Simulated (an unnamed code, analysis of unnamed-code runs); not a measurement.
# SrCl2 (Fm-3m): V_Cl, q = +1, part 2 of 2

How does the lattice of SrCl2 (Fm-3m) respond to V_Cl at charge +1, and which states lie at the filling edge? The model is a cell of 48 host atoms with 1 Cl taken out.

unnamed code; plane-wave PAW DFT, LDA; relaxation and single points of a defect supercell at fixed charge in a uniform background.

So far: The starting structure; Relaxation, LDA.

**3. Levels and charges at this geometry**

Level of this step: plane-wave PAW DFT, LDA; single point of a charged defect supercell on the structure relaxed with LDA (unnamed code).

This run also reports how far each state near the gap is spread.

File qp1.point/input.yaml:

```yaml
crystal:
  checkpoint: "../qp1.relax_smeared.run"
  host: checkpoint
total_charge: 1
basis:
  ecutwfc: 420
  xc_grid: 2
hamiltonian:
  xc: lda
kpoints:
  mp_grid: { grid: [1, 1, 1] }
scf:
  occupations: { method: fermi_dirac, width: 0.01 }
  max_iter: 100
output:
  forces: true
  eigenvalues: true
  charged_corrections:
    epsilon: 3.02
    static_epsilon: 7.8
    defect_position: [0.5, 0.5, 0.25]
  eigenstates: { localisation: true }
  populations: true
  band_densities: [{ bands: [v1, v1] }, { bands: [c1, c1] }]
  write_density: true
  write_potential: true
  volumetric_format: npy
checkpoint:
  write: "../qp1.point.run"
  compress: false
  write_wavefunctions: false
  write_every: 100000
```

Run with:

```console
> dft run input.yaml --threads 4 --pin off --max-ram 7536MiB --backend cpu --events-out ev --progress --plain --runs-dir out
```

Numbers of over 12 decimals in the logs are rounded to 6 here.

What it wrote:

```text
[...]
crystal.checkpoint: the structure is that of <dir>, a `relax` run, at its step 5: its result, under lda at a charge of 1 e; 47 atoms read, 0 with a starting moment; no density is read with it (checkpoint.read); crystal.structure_sha256 for this input is
[...]
Crystal: 47 atoms, lattice volume = 1258.792 Å³
Basis set: ecut = 420 eV, 24643 PW (Γ), exchange–correlation on 160×160×160 points (8 copies of the dense FFT grid, shifted against one another)
Bands: 235, of which v1, the nominal top of the filled ones, is band 188 counted from 1 (187 counted from 0)
Symmetry: 1 space group operations
[...]
k-points: 1
[...]
SCF iter   1: F=—  HF=-87600.854156 eV  |F-HF|=—  |Δ(HF+E_count)|=         —  Δρ=5.96e-3  dr2=3.94e-1  ethr=1.77e-3  ⟨swp⟩=15.0  Hψ=1612  notcnv=0
[...]
SCF iter   8: F=-87600.715091 eV  HF=-87600.715091 eV  |F-HF|=4.06e-9  |Δ(HF+E_count)|=   8.79e-8  Δρ=8.03e-7  dr2=1.13e-8  ethr=2.66e-11  ⟨swp⟩=19.0  Hψ=2078  notcnv=0
SCF 1 converged in 8 iterations: F = -87600.715091 eV  dr2 = 1.13e-8
[...]
SCF converged after 8 iterations
Free energy (F): -87600.715091 eV
[...]
Internal energy: -87600.715091 eV  (E = F + TS)
E sigma→0 (E₀):  -87600.715091 eV
Fermi energy:    5.847869 eV
[...]
--- Forces (eV/Å), atoms counted from 1 ---
  atom   1  Sr     0.00048838     0.00090186    -0.00039632
  atom   2  Sr     0.00056497    -0.00036273     0.00092927
  [... 4 atoms left out ...]
  atom   7  Sr     0.00400499    -0.00415355    -0.00397882
  [... 2 atoms left out ...]
  atom  10  Sr    -0.00375506     0.00415410    -0.00403253
  atom  11  Sr    -0.00411554    -0.00434208     0.00426117
  [... 4 atoms left out ...]
  atom  16  Sr     0.00398126     0.00402842     0.00391990
  [... 20 atoms left out ...]
  atom  37  Cl     0.00012049    -0.00007937     0.00139065
  atom  38  Cl    -0.00012868     0.00157214    -0.00023977
  [... 2 atoms left out ...]
  atom  41  Cl     0.00210869    -0.00032038    -0.00018475
  [... 1 atom left out ...]
  atom  43  Cl    -0.00183716    -0.00004478     0.00003259
  [... 2 atoms left out ...]
  atom  46  Cl     0.00019913    -0.00116649     0.00007545
  atom  47  Cl    -0.00009810    -0.00014860    -0.00227181
  max |Σ_I F_I| component: 4.40e-6 eV/Å
--- Charged-cell corrections in eV (Makov–Payne, q = +1.000 e, ε = 3.020 of the electrons, 7.800 with the ions) ---
[...]
E_corr1          = +0.637769  (monopole, q²α_M/2εL)
  F Makov-Payne    = n/a  (the rows are of the electrons' constant alone; dft place-levels tells what screens the charge)
[...]
--- Band table (eV) ---
[...]
--- Löwdin populations: 47 sites ---
  site symbol       q [e]
     0     Sr      8.3712
     1     Sr      8.3712
  [... 4 atoms left out ...]
     6     Sr      8.3594
  [... 2 atoms left out ...]
     9     Sr      8.3594
    10     Sr      8.3594
  [... 4 atoms left out ...]
    15     Sr      8.3594
  [... 20 atoms left out ...]
    36     Cl      7.7005
    37     Cl      7.7005
  [... 2 atoms left out ...]
    40     Cl      7.7005
  [... 1 atom left out ...]
    42     Cl      7.7005
  [... 2 atoms left out ...]
    45     Cl      7.7005
    46     Cl      7.7005
  spilling = 0.009275 (of n_electrons = 376.000000)
--- Band densities, each state counted as filled ---
  window                                       electrons  max residual (eV)  cut levels
  bands: [v1, v1]                               2.000000             2.5e-9           1
  bands: [c1, c1]                               2.000000             8.2e-5           0
```

It took 17 s on 4 threads of Intel Xeon Platinum 8488C (Sapphire Rapids), shared host; peak memory 1.2 GiB; 37 s of CPU time.

States next to the filling edge at the first k-point, on the run's own zero (eigenstates.tsv). The participation number counts the atoms that a state is spread over, of 47; bands count from 0.

| spin | band | energy (eV) | occupation | participation | largest share on | share |
| --- | --- | --- | --- | --- | --- | --- |
| both | 182 | 3.234 | 2.00 | 15.3 | Cl26 | 0.10 |
| both | 183 | 3.234 | 2.00 | 15.5 | Cl31 | 0.10 |
| both | 184 | 3.234 | 2.00 | 17.7 | Cl30 | 0.09 |
| both | 185 | 3.428 | 2.00 | 27.7 | Cl33 | 0.05 |
| both | 186 | 3.428 | 2.00 | 27.8 | Cl39 | 0.05 |
| both | 187 | 3.428 | 2.00 | 28.2 | Cl33 | 0.05 |
| both | 188 | 8.257 | 0.00 | 27.8 | Cl37 | 0.06 |
| both | 189 | 8.623 | 0.00 | 41.9 | Sr8 | 0.04 |
| both | 190 | 8.623 | 0.00 | 42.7 | Sr3 | 0.04 |
| both | 191 | 8.623 | 0.00 | 42.6 | Sr9 | 0.04 |
| both | 192 | 9.091 | 0.00 | 37.8 | Sr11 | 0.05 |

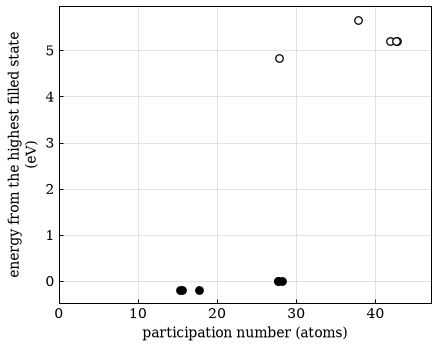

States next to the filling edge at the first k-point: energy against spread. Filled marks are occupied, open marks empty.

Under LDA at the zone centre alone, the highest filled state is spread over 28 of 47 atoms, and the lowest empty one, 4.83 eV above it, is spread over 28 of 47 atoms.

Valence electrons by atom (Löwdin), nearest atoms first, with the excess over far atoms of the same element, which can also hold differences between inequivalent host sites (the log counts sites from 0):

| atom | distance from the centre (Å) | electrons | excess |
| --- | --- | --- | --- |
| Cl46 | 3.13 | 7.701 | 0.004 |
| Cl47 | 3.13 | 7.701 | 0.004 |
| Cl41 | 3.13 | 7.701 | 0.004 |
| Cl37 | 3.14 | 7.701 | 0.004 |
| Cl43 | 3.14 | 7.701 | 0.004 |
| Cl38 | 3.14 | 7.701 | 0.004 |
| Sr16 | 3.20 | 8.359 | -0.012 |
| Sr10 | 3.20 | 8.359 | -0.012 |

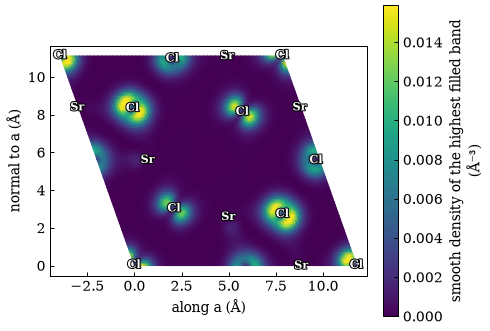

Smooth density of the highest filled band in the ac plane at fractional y = 0.500, through the centre, with atoms of Sr and Cl within 0.45 Å of it.

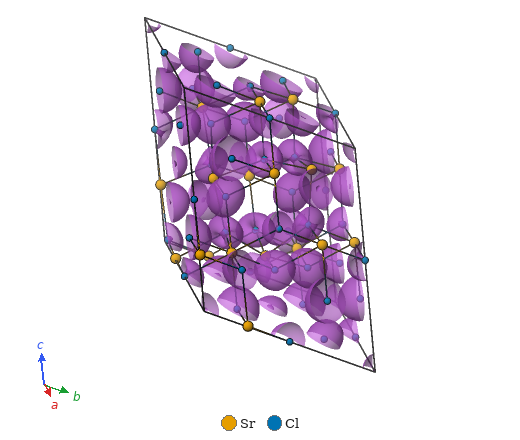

Surface of smooth density of the highest filled band = 0.0043 Å⁻³, which holds about 70 % of the integral of its size. Bonds to atoms that aren't drawn are left out.

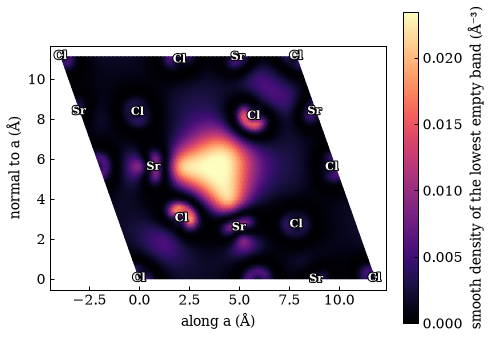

Smooth density of the lowest empty band in the ac plane at fractional y = 0.500, through the centre, with atoms of Sr and Cl within 0.45 Å of it.

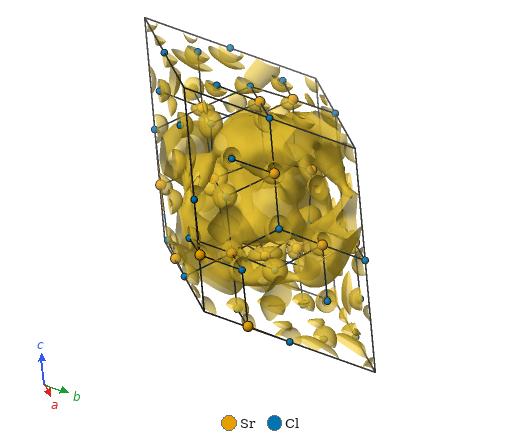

Surface of smooth density of the lowest empty band = 0.0016 Å⁻³, which holds about 70 % of the integral of its size. Bonds to atoms that aren't drawn are left out.

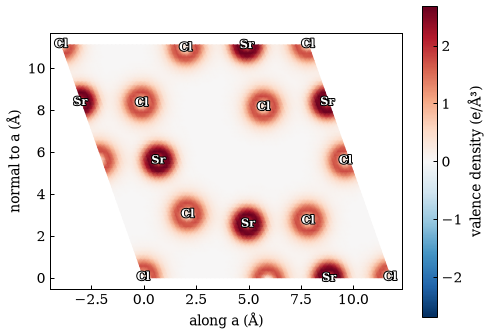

Valence density in the ac plane at fractional y = 0.500, through the centre, with atoms of Sr and Cl within 0.45 Å of it. It is the smooth field of the valence electrons, not physical close to the nuclei.

From the caveats of place-levels on the LDA run of this state at the zone centre alone, each cut to its opening words:

- charge +1: it parts from the run at its places by a charge that spreads by about 2.3 Å along one vector (1.7 Å or more is wide), by its potential at epsilon 3.02, taken [...]
- charge +1: its only k-point is the zone centre, where a defect's energies can be off by tenths of an eV or more
- charge +1: its alignment with the host at atomic sites is doubtful: the mean over the far sites moves by -0.2805 eV from their farther parts to their nearer, more than [...]

**4. Outcome**

* charge: +1
* total moment: none, the run has no spin polarisation
* energy gained in the first finished relaxation of this state as set up: 1.17 eV, from the randomly displaced start
* largest displacement from the ideal sites: 0.27 Å
* atoms nearest to the centre: Cl 3.13, Cl 3.13, Cl 3.13, Cl 3.14, Cl 3.14, Cl 3.14, Sr 3.20 Å
* highest filled state at the first k-point: spread over 28 of 47 atoms
* lowest empty state at the first k-point: 4.83 eV above it, spread over 28 of 47 atoms

What this shows: At charge +1 the cell relaxes by 1.17 eV from its start (a figure that depends in part on that start) in its first finished relaxation; after the last one (LDA) atoms stand up to 0.27 Å from the ideal sites; at the first k-point the highest filled state is spread over 28 of 47 atoms and the lowest empty one lies 4.83 eV above it. place-levels (LDA) holds charge +1 at 0 μB, and puts (+1/0) at 4.31 eV above the valence top, with a gap of 5.10 eV. The energy fell by 1.166 eV from the randomly displaced start; against the sites as typed, Cl46 ends farthest off, by 0.27 Å, once the mean shift is taken out. Against a neutral run at the same places, place-levels reads the difference in charge as wide (2.31 Å where it is widest against the cell, wide from 1.67 Å); the carrier so read can be that of either run. What this leaves open: sampling at the zone centre alone can move energies of charged and open-shell states by tenths of an eV or more in cells of this size; LDA makes the gap too small and tends to spread out bound carriers.

[Logs are printed without paths, hosts, clocks, repeated set-up lines and the standing remarks that a program may print on its own settings, such as how far it seeks lower states.]

[Hosts, paths, dates, database ids (printed as entryN), source tags and the programs' standing remarks are cut or masked in the printed files.]

[A defect's name tells the site on which it was built; relaxed atoms can leave that site.]

[For some hosts the program warned that the k-mesh of the response run may be too coarse for force constants and the static dielectric constant; such warnings are not shown here.]
